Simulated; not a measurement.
# Ge: biaxial against axial strain, part 2 of 3

This session takes Ge and sets out to map the energy over biaxial and axial strain.

DFT PBEsol, scalar-relativistic, plane waves, PAW. Earlier steps stand in the parts before.

### 14 p = -0.015, q = -0.030

Input file input.yaml:

```yaml
crystal:
  lattice:
    - [0.0, 2.78633845, 2.7439069]
    - [2.78633845, 0.0, 2.7439069]
    - [2.78633845, 2.78633845, 0.0]
  atoms:
    - { symbol: Ge, position: [0.5, 0.5, 0.5] }
    - { symbol: Ge, position: [0.75, 0.75, 0.75] }
basis:
  ecutwfc: 420
kpoints:
  mp_grid: { grid: [14, 14, 14] }
hamiltonian:
  xc: pbesol
scf:
  occupations: { method: gaussian, width: 0.15 }
output:
  forces: true
  stress: true
  eigenvalues: true
  write_density: true
  write_potential: true
  elf: true
  volumetric_format: npy
```

Launch:

```sh
> dft run input.yaml --threads 1 --pin off --max-ram 2560MiB --backend cpu --events-out ev --progress --plain --runs-dir out
```

Log:

```text
Warning: RAYON_NUM_THREADS=1 ignored (pool sized by the plan → 1); use --threads N
Engine: dft, x86_64-unknown-linux-gnu
Pseudopotentials: kind: paw
Pseudopotential: Ge, paw, valence charge 14, recommended cutoff 420 eV (normal), Ge.paw
Functional definition: PBEsol
  exchange = pbesol_x
  correlation = pbesol_c
Crystal: 2 atoms, lattice volume = 42.606 Å³
Basis set: ecut = 420 eV, 869 PW (Γ), exchange–correlation on 54×54×54 points (8 copies of the dense FFT grid, shifted against one another)
Bands: 18, of which v1, the nominal top of the filled ones, is band 14 counted from 1 (13 counted from 0)
Symmetry: 16 space group operations
Space group: I41/amd (ITA 141), of the structure as read, at distance tolerance 3.5e-5 Å
k-points: 244 of 2744
Non-local potential: Ge, projectors of the file, l = 0: 2, l = 1: 2, l = 2: 3, l = 3: 1
PAW form: soft (Blöchl's): semilocal exchange-correlation on the pseudo side does not see the compensation charge
PAW frozen core: Ge, regenerated for the run's functional, and the local potential with it (the file was generated under x = pbe(κ = 0.804, μ = 0.2195149727645171), c = pbe(β = 0.06672455060314922))
PAW one-centre angular grid: Ge, 590 points (default); XC on 64 Gauss nodes
Initial density: superposition of atomic densities (neutral atoms: chi_scale 0, normalization atom), corrected by the library's trained network
Initial wavefunctions: pseudopotential atomic-orbital guess
Functional: x = pbesol(κ = 0.804, μ = 0.12345679012345678), c = pbesol(β = 0.046)
SCF iter   1: F=—  HF=-8506.943013 eV  |F-HF|=—  |Δ(HF+E_count)|=         —  Δρ=2.20e-3  dr2=1.92e-3  ethr=1.77e-3  ⟨swp⟩=5.2  Hψ=20340  notcnv=0
preconditioner: auto → none  [insulator: Δε(μ)=0.208 eV  Ē_g=23.628 eV  σ=0.150 eV  W_gap=0.62  n_scr=14 (ndim 8)  ℏωp=30.1 eV  f_vac=0.055  D(μ)=0.02/eV (n_scr^D=0)  ε∞_Penn≈2.6]
SCF iter   2: F=—  HF=-8506.941742 eV  |F-HF|=—  |Δ(HF+E_count)|=   1.27e-3  Δρ=1.13e-3  dr2=3.27e-4  ethr=6.84e-6  ⟨swp⟩=2.4  Hψ=9439  notcnv=0
SCF iter   3: F=—  HF=-8506.941832 eV  |F-HF|=—  |Δ(HF+E_count)|=   9.02e-5  Δρ=2.32e-4  dr2=1.65e-5  ethr=1.17e-6  ⟨swp⟩=2.0  Hψ=7808  notcnv=0
SCF iter   4: F=—  HF=-8506.941829 eV  |F-HF|=—  |Δ(HF+E_count)|=   2.83e-6  Δρ=2.00e-4  dr2=8.19e-6  ethr=5.89e-8  ⟨swp⟩=2.0  Hψ=7818  notcnv=0
SCF iter   5: F=—  HF=-8506.941819 eV  |F-HF|=—  |Δ(HF+E_count)|=   9.69e-6  Δρ=6.37e-5  dr2=8.41e-7  ethr=2.92e-8  ⟨swp⟩=2.0  Hψ=7719  notcnv=0
SCF iter   6: F=-8506.941818 eV  HF=-8506.941818 eV  |F-HF|=5.19e-8  |Δ(HF+E_count)|=   9.83e-7  Δρ=9.96e-6  dr2=1.82e-8  ethr=3.57e-10  ⟨swp⟩=5.4  Hψ=26979  notcnv=0
SCF 1 converged in 6 iterations: F = -8506.941818 eV  dr2 = 1.82e-8
SCF converged after 6 iterations
Free energy (F): -8506.941818 eV
Harris-Foulkes:  -8506.941818 eV  (|F-HF|=5.19e-8)
Internal energy: -8506.941624 eV  (E = F + TS)
E sigma→0 (E₀):  -8506.941721 eV
Entropy (-TS):   -0.000195 eV (-0.097 meV/atom)
Fermi energy:    9.410303 eV
--- Per-component energies (eV) ---
  E_band       = -282.393385
  E_kinetic    = 225.088674
  E_local      = -4855.960261  (includes V_loc(G=0)·N_el)
  E_nonlocal   = 841.325853
  E_hartree    = 2132.815566
  E_xc         = -150.944475
  E_vxc        = -130.792739  (∫ρ·V_xc dr)
  E_paw        = -3958.823342  (= ΣΔE_a)
  E_vpaw       = -627.698611  (= ΣTr[D̂ρ^β])
  E_aug_tail   = 0.000717  (compensation charges beyond the density's cutoff)
  E_ewald      = -2742.280228
  E_core_change = 1.835872  (= ΣΔE_core)
  E_smearing   = -0.000195  (= −TS)
  E_closure    = -0.000000  (closes the sum)
  Σ components = -8506.941818   (vs F -8506.941818, Δ=0.00e0)
--- Forces (eV/Å), atoms counted from 1 ---
  atom   1  Ge    -0.00000000     0.00000000     0.00000000
  atom   2  Ge    -0.00000000     0.00000000     0.00000000
  max |Σ_I F_I| component: 1.11e-16 eV/Å
--- Stress (GPa, compression-positive) ---
        5.237050       0.000000       0.000000
        0.000000       5.237050       0.000000
        0.000000       0.000000       6.337187
  P = ⅓ Tr σ = 5.6038 GPa (56.038 kbar)
--- Band table (eV; the first three rows and the last of 244) ---
  k-point 0: bands = ["-15.6393", "-15.6343", "-15.6343", "-15.5960", "-15.5934", "-15.3502", "-15.3502", "-15.3431", "-15.3306", "-15.3262", "-4.0028", "9.2332", "9.2332", "9.3549", "9.8179", "11.7743", "11.8479", "11.8479"]
  k-point 1: bands = ["-15.6421", "-15.6383", "-15.6344", "-15.5905", "-15.5882", "-15.3547", "-15.3542", "-15.3471", "-15.3245", "-15.3225", "-3.9365", "8.0840", "9.0929", "9.1781", "10.4933", "11.9723", "12.0288", "12.1701"]
  k-point 2: bands = ["-15.6493", "-15.6460", "-15.6322", "-15.5789", "-15.5770", "-15.3639", "-15.3634", "-15.3514", "-15.3159", "-15.3156", "-3.7393", "6.5887", "8.7754", "8.8693", "10.5046", "12.3983", "12.4330", "13.2390"]
  k-point 243: bands = ["-15.6712", "-15.6712", "-15.5740", "-15.5740", "-15.4574", "-15.4574", "-15.3955", "-15.3955", "-15.2861", "-15.2861", "0.1859", "0.1859", "5.8905", "5.8905", "9.7636", "9.7636", "19.2660", "19.2660"]
```

Run time: 10 s. Hardware: 1 thread of Intel Xeon at 2.70GHz, shared host; peak memory 0.45 GiB.

The maps below are laid out on this run's own conventional cell (a, b, c = 3.940, 3.940, 5.488 Å).

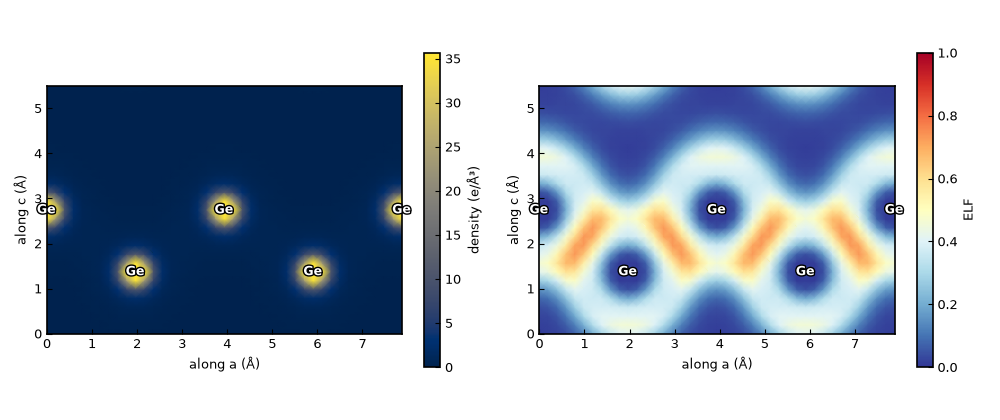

Density (left) and ELF (right) in a lattice plane of the grid's cell (edges 3.94 and 5.49 Å, at 0.000 of the third edge), which holds Ge. Only atoms in the plane are labelled; the density scale stops at 35.66 e/Å³. Both are smooth fields of the valence electrons: close to the nuclei they are not physical.

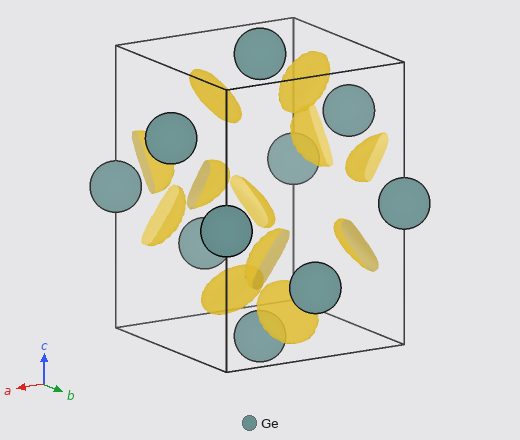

Surface of ELF = 0.67, drawn in one cell.

Maxima of ELF outside the ion cores: 0.73 on the Ge–Ge line, 1.2 Å from Ge.

### 15 At p = -0.015, q = 0.000

input.yaml, as its differences from that of step 14:

```diff
@@ -2,4 +2,4 @@
   lattice:
-    - [0.0, 2.78633845, 2.7439069]
-    - [2.78633845, 0.0, 2.7439069]
+    - [0.0, 2.78633845, 2.82877]
+    - [2.78633845, 0.0, 2.82877]
     - [2.78633845, 2.78633845, 0.0]
@@ -20,5 +20 @@
   eigenvalues: true
-  write_density: true
-  write_potential: true
-  elf: true
-  volumetric_format: npy
```

Launch:

```sh
> dft run input.yaml --threads 1 --pin off --max-ram 2560MiB --backend cpu --events-out ev --progress --plain --runs-dir out
```

Log (excerpt; [...] marks lines left out):

```text
[...]
SCF converged after 6 iterations
Free energy (F): -8506.976670 eV
[...]
E sigma→0 (E₀):  -8506.976493 eV
Entropy (-TS):   -0.000355 eV (-0.178 meV/atom)
Fermi energy:    8.946109 eV
[...]
--- Forces (eV/Å), atoms counted from 1 ---
  atom   1  Ge    -0.00000000    -0.00000000     0.00000000
  atom   2  Ge     0.00000000    -0.00000000    -0.00000000
[...]
--- Stress (GPa, compression-positive) ---
        3.330824       0.000000      -0.000000
        0.000000       3.330824      -0.000000
       -0.000000      -0.000000       2.195771
  P = ⅓ Tr σ = 2.9525 GPa (29.525 kbar)
--- Band table (eV; the first three rows and the last of 244) ---
  k-point 0: bands = ["-16.0094", "-16.0094", "-16.0051", "-15.9703", "-15.9682", "-15.7450", "-15.7385", "-15.7385", "-15.7266", "-15.7226", "-4.1813", "8.7689", "8.8904", "8.8904", "9.1085", "11.3653", "11.3653", "11.4373"]
[...]
```

Wall time 8.6 s (1 thread of Intel Xeon at 2.70GHz, shared host); peak memory 0.45 GiB.

### 16 Point p = -0.015, q = 0.030

input.yaml, as its differences from that of step 15:

```diff
@@ -2,4 +2,4 @@
   lattice:
-    - [0.0, 2.78633845, 2.82877]
-    - [2.78633845, 0.0, 2.82877]
+    - [0.0, 2.78633845, 2.9136331]
+    - [2.78633845, 0.0, 2.9136331]
     - [2.78633845, 2.78633845, 0.0]
```

Launch:

```sh
> dft run input.yaml --threads 1 --pin off --max-ram 2560MiB --backend cpu --events-out ev --progress --plain --runs-dir out
```

Log (excerpt; [...] marks lines left out):

```text
[...]
SCF converged after 7 iterations
Free energy (F): -8506.979038 eV
[...]
E sigma→0 (E₀):  -8506.978630 eV
Entropy (-TS):   -0.000818 eV (-0.409 meV/atom)
Fermi energy:    8.516602 eV
[...]
--- Forces (eV/Å), atoms counted from 1 ---
  atom   1  Ge     0.00000000     0.00000000     0.00000000
  atom   2  Ge    -0.00000000     0.00000000     0.00000000
[...]
--- Stress (GPa, compression-positive) ---
        1.865439       0.000000       0.000000
        0.000000       1.865439       0.000000
        0.000000       0.000000      -1.545610
  P = ⅓ Tr σ = 0.7284 GPa (7.284 kbar)
--- Band table (eV; the first three rows and the last of 244) ---
  k-point 0: bands = ["-16.3632", "-16.3632", "-16.3523", "-16.3256", "-16.3210", "-16.1244", "-16.1064", "-16.1064", "-16.1050", "-16.0939", "-4.3461", "8.2104", "8.4223", "8.5738", "8.5738", "10.9189", "10.9189", "11.1299"]
[...]
```

Run time: 14 s. Hardware: 1 thread of Intel Xeon at 2.70GHz, shared host; peak memory 0.45 GiB.

### 17 p = 0.000, q = -0.015

input.yaml, as its differences from that of step 16:

```diff
@@ -2,5 +2,5 @@
   lattice:
-    - [0.0, 2.78633845, 2.9136331]
-    - [2.78633845, 0.0, 2.9136331]
-    - [2.78633845, 2.78633845, 0.0]
+    - [0.0, 2.82877, 2.78633845]
+    - [2.82877, 0.0, 2.78633845]
+    - [2.82877, 2.82877, 0.0]
   atoms:
```

Launch:

```sh
> dft run input.yaml --threads 1 --pin off --max-ram 2560MiB --backend cpu --events-out ev --progress --plain --runs-dir out
```

Log (excerpt; [...] marks lines left out):

```text
[...]
SCF converged after 8 iterations
Free energy (F): -8506.986552 eV
[...]
E sigma→0 (E₀):  -8506.986307 eV
Entropy (-TS):   -0.000491 eV (-0.246 meV/atom)
Fermi energy:    8.713475 eV
[...]
--- Forces (eV/Å), atoms counted from 1 ---
  atom   1  Ge     0.00000000     0.00000000     0.00000000
  atom   2  Ge     0.00000000     0.00000000     0.00000000
[...]
--- Stress (GPa, compression-positive) ---
        1.418774       0.000000       0.000000
        0.000000       1.418774       0.000000
        0.000000       0.000000       2.475443
  P = ⅓ Tr σ = 1.7710 GPa (17.710 kbar)
--- Band table (eV; the first three rows and the last of 244) ---
  k-point 0: bands = ["-16.1919", "-16.1878", "-16.1878", "-16.1526", "-16.1508", "-15.9339", "-15.9339", "-15.9274", "-15.9193", "-15.9151", "-4.2679", "8.6058", "8.6058", "8.7220", "8.7640", "11.1302", "11.2025", "11.2025"]
[...]
```

Wall time 10 s (1 thread of Intel Xeon at 2.70GHz, shared host); peak memory 0.45 GiB.

### 18 p = 0.000, q = 0.015

input.yaml, as its differences from that of step 17:

```diff
@@ -2,4 +2,4 @@
   lattice:
-    - [0.0, 2.82877, 2.78633845]
-    - [2.82877, 0.0, 2.78633845]
+    - [0.0, 2.82877, 2.87120155]
+    - [2.82877, 0.0, 2.87120155]
     - [2.82877, 2.82877, 0.0]
@@ -20 +20,5 @@
   eigenvalues: true
+  write_density: true
+  write_potential: true
+  elf: true
+  volumetric_format: npy
```

Launch:

```sh
> dft run input.yaml --threads 1 --pin off --max-ram 2560MiB --backend cpu --events-out ev --progress --plain --runs-dir out
```

Log (excerpt; [...] marks lines left out):

```text
[...]
SCF converged after 7 iterations
Free energy (F): -8506.992382 eV
[...]
E sigma→0 (E₀):  -8506.991996 eV
Entropy (-TS):   -0.000773 eV (-0.386 meV/atom)
Fermi energy:    8.269923 eV
[...]
--- Forces (eV/Å), atoms counted from 1 ---
  atom   1  Ge    -0.00000000     0.00000000     0.00000000
  atom   2  Ge     0.00000000    -0.00000000     0.00000000
[...]
--- Stress (GPa, compression-positive) ---
        0.021822       0.000000       0.000000
        0.000000       0.021822       0.000000
        0.000000       0.000000      -1.044207
  P = ⅓ Tr σ = -0.3335 GPa (-3.335 kbar)
--- Band table (eV; the first three rows and the last of 244) ---
  k-point 0: bands = ["-16.5444", "-16.5444", "-16.5409", "-16.5088", "-16.5075", "-16.3085", "-16.3025", "-16.3025", "-16.2946", "-16.2907", "-4.4362", "8.0942", "8.1694", "8.2853", "8.2853", "10.7444", "10.7444", "10.8152"]
[...]
```

Wall time 14 s (1 thread of Intel Xeon at 2.70GHz, shared host); peak memory 0.46 GiB.

Axes a, b and c in the maps are those of this run's conventional cell (a, b, c = 4.000, 4.000, 5.742 Å).

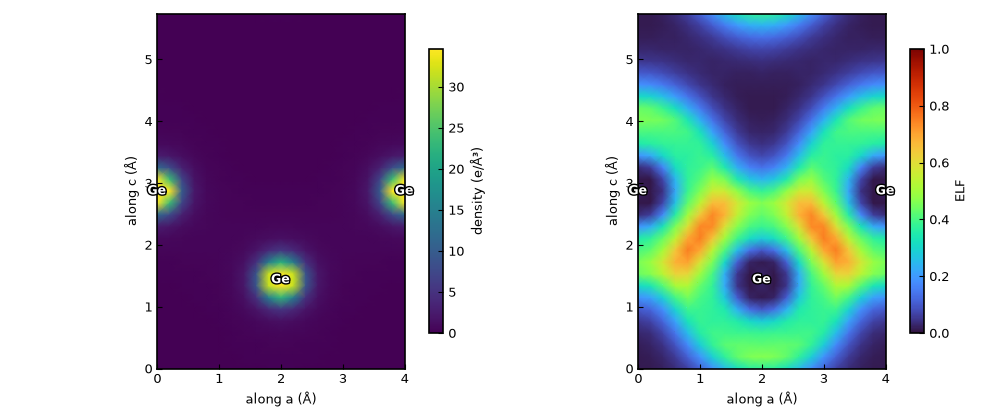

Density (left) and ELF (right) in a lattice plane of the grid's cell (edges 4.00 and 5.74 Å, at 0.000 of the third edge), which holds Ge. Only atoms in the plane are labelled; the density scale stops at 34.60 e/Å³. Both are smooth fields of the valence electrons: close to the nuclei they are not physical.

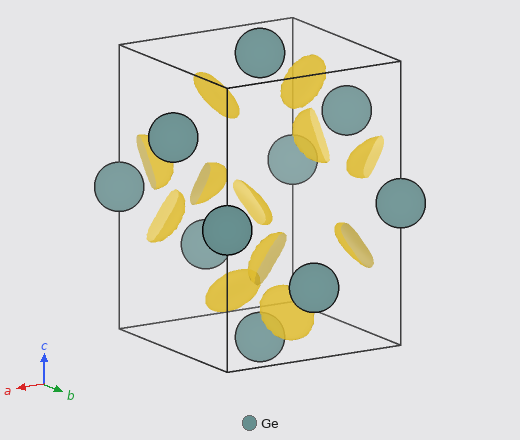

Surface of ELF = 0.69, drawn in one cell.

Maxima of ELF outside the ion cores: 0.75 on the Ge–Ge line, 1.2 Å from Ge.

### 19 Point p = 0.015, q = -0.030

input.yaml, as its differences from that of step 18:

```diff
@@ -2,5 +2,5 @@
   lattice:
-    - [0.0, 2.82877, 2.87120155]
-    - [2.82877, 0.0, 2.87120155]
-    - [2.82877, 2.82877, 0.0]
+    - [0.0, 2.87120155, 2.7439069]
+    - [2.87120155, 0.0, 2.7439069]
+    - [2.87120155, 2.87120155, 0.0]
   atoms:
```

Launch:

```sh
> dft run input.yaml --threads 1 --pin off --max-ram 2560MiB --backend cpu --events-out ev --progress --plain --runs-dir out
```

Log (excerpt; [...] marks lines left out):

```text
[...]
SCF converged after 7 iterations
Free energy (F): -8506.980107 eV
[...]
E sigma→0 (E₀):  -8506.979698 eV
Entropy (-TS):   -0.000819 eV (-0.410 meV/atom)
Fermi energy:    8.504841 eV
[...]
--- Forces (eV/Å), atoms counted from 1 ---
  atom   1  Ge    -0.00000000     0.00000000     0.00000000
  atom   2  Ge     0.00000000     0.00000000     0.00000000
[...]
--- Stress (GPa, compression-positive) ---
       -0.263913       0.000000       0.000000
        0.000000      -0.263913       0.000000
        0.000000       0.000000       2.673645
  P = ⅓ Tr σ = 0.7153 GPa (7.153 kbar)
--- Band table (eV; the first three rows and the last of 244) ---
  k-point 0: bands = ["-16.3676", "-16.3557", "-16.3557", "-16.3260", "-16.3209", "-16.1189", "-16.1189", "-16.1060", "-16.0998", "-16.0931", "-4.3460", "8.3414", "8.3414", "8.4246", "8.6752", "10.8446", "11.0625", "11.0625"]
[...]
```

Run time: 16 s. Hardware: 1 thread of Intel Xeon at 2.70GHz, shared host; peak memory 0.46 GiB.

Axes a, b and c in the maps are those of this run's conventional cell (a, b, c = 4.060, 4.060, 5.488 Å).

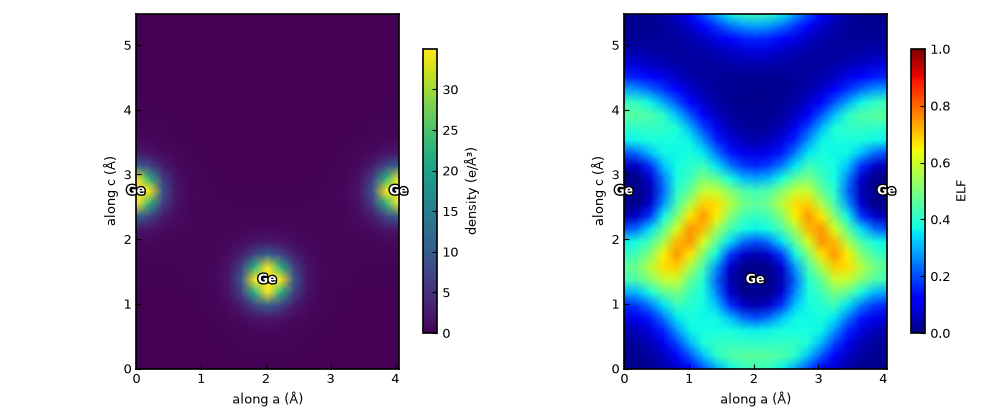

Density (left) and ELF (right) in a lattice plane of the grid's cell (edges 4.06 and 5.49 Å, at 0.000 of the third edge), which holds Ge. Only atoms in the plane are labelled; the density scale stops at 34.98 e/Å³. Both are smooth fields of the valence electrons: close to the nuclei they are not physical.

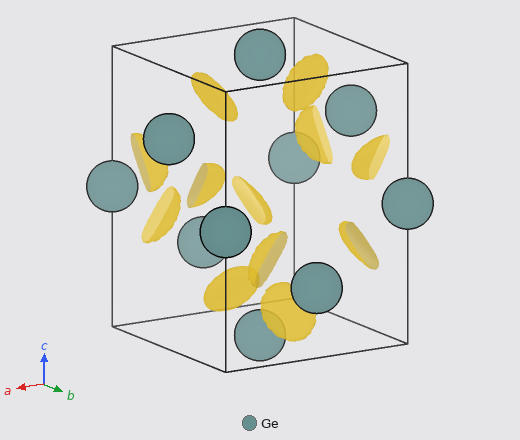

Surface of ELF = 0.69, drawn in one cell.

The highest ELF values outside the cores: 0.75 on the Ge–Ge line, 1.2 Å from Ge.

### 20 p = 0.015, q = 0.000

input.yaml, as its differences from that of step 19:

```diff
@@ -2,4 +2,4 @@
   lattice:
-    - [0.0, 2.87120155, 2.7439069]
-    - [2.87120155, 0.0, 2.7439069]
+    - [0.0, 2.87120155, 2.82877]
+    - [2.87120155, 0.0, 2.82877]
     - [2.87120155, 2.87120155, 0.0]
@@ -20,5 +20 @@
   eigenvalues: true
-  write_density: true
-  write_potential: true
-  elf: true
-  volumetric_format: npy
```

Launch:

```sh
> dft run input.yaml --threads 1 --pin off --max-ram 2560MiB --backend cpu --events-out ev --progress --plain --runs-dir out
```

Log (excerpt; [...] marks lines left out):

```text
[...]
SCF converged after 8 iterations
Free energy (F): -8506.988940 eV
[...]
E sigma→0 (E₀):  -8506.988480 eV
Entropy (-TS):   -0.000921 eV (-0.460 meV/atom)
Fermi energy:    8.058518 eV
[...]
--- Forces (eV/Å), atoms counted from 1 ---
  atom   1  Ge     0.00000000     0.00000000     0.00000000
  atom   2  Ge     0.00000000     0.00000000     0.00000000
[...]
--- Stress (GPa, compression-positive) ---
       -1.606489       0.000000       0.000000
        0.000000      -1.606489       0.000000
        0.000000       0.000000      -0.610382
  P = ⅓ Tr σ = -1.2745 GPa (-12.745 kbar)
--- Band table (eV; the first three rows and the last of 244) ---
  k-point 0: bands = ["-16.7193", "-16.7160", "-16.7160", "-16.6837", "-16.6825", "-16.4891", "-16.4891", "-16.4832", "-16.4786", "-16.4745", "-4.5181", "7.7686", "8.0167", "8.0167", "8.1277", "10.5210", "10.5920", "10.5920"]
[...]
```

Wall time 10 s (1 thread of Intel Xeon at 2.70GHz, shared host); peak memory 0.46 GiB.

### 21 Point p = 0.015, q = 0.030

input.yaml, as its differences from that of step 20:

```diff
@@ -2,4 +2,4 @@
   lattice:
-    - [0.0, 2.87120155, 2.82877]
-    - [2.87120155, 0.0, 2.82877]
+    - [0.0, 2.87120155, 2.9136331]
+    - [2.87120155, 0.0, 2.9136331]
     - [2.87120155, 2.87120155, 0.0]
```

Launch:

```sh
> dft run input.yaml --threads 1 --pin off --max-ram 2560MiB --backend cpu --events-out ev --progress --plain --runs-dir out
```

Log (excerpt; [...] marks lines left out):

```text
[...]
SCF converged after 8 iterations
Free energy (F): -8506.970286 eV
[...]
E sigma→0 (E₀):  -8506.969688 eV
Entropy (-TS):   -0.001195 eV (-0.597 meV/atom)
Fermi energy:    7.652359 eV
[...]
--- Forces (eV/Å), atoms counted from 1 ---
  atom   1  Ge    -0.00000000     0.00000000     0.00000000
  atom   2  Ge     0.00000000     0.00000000     0.00000000
[...]
--- Stress (GPa, compression-positive) ---
       -2.615325       0.000000       0.000000
        0.000000      -2.615325       0.000000
        0.000000       0.000000      -3.609267
  P = ⅓ Tr σ = -2.9466 GPa (-29.466 kbar)
--- Band table (eV; the first three rows and the last of 244) ---
  k-point 0: bands = ["-17.0569", "-17.0569", "-17.0541", "-17.0245", "-17.0237", "-16.8463", "-16.8408", "-16.8408", "-16.8362", "-16.8324", "-4.6772", "7.1357", "7.6059", "7.7164", "7.7164", "10.1566", "10.1566", "10.2260"]
[...]
```

Run time: 11 s. Hardware: 1 thread of Intel Xeon at 2.70GHz, shared host; peak memory 0.46 GiB.

(Continued in part 3 of 3.)
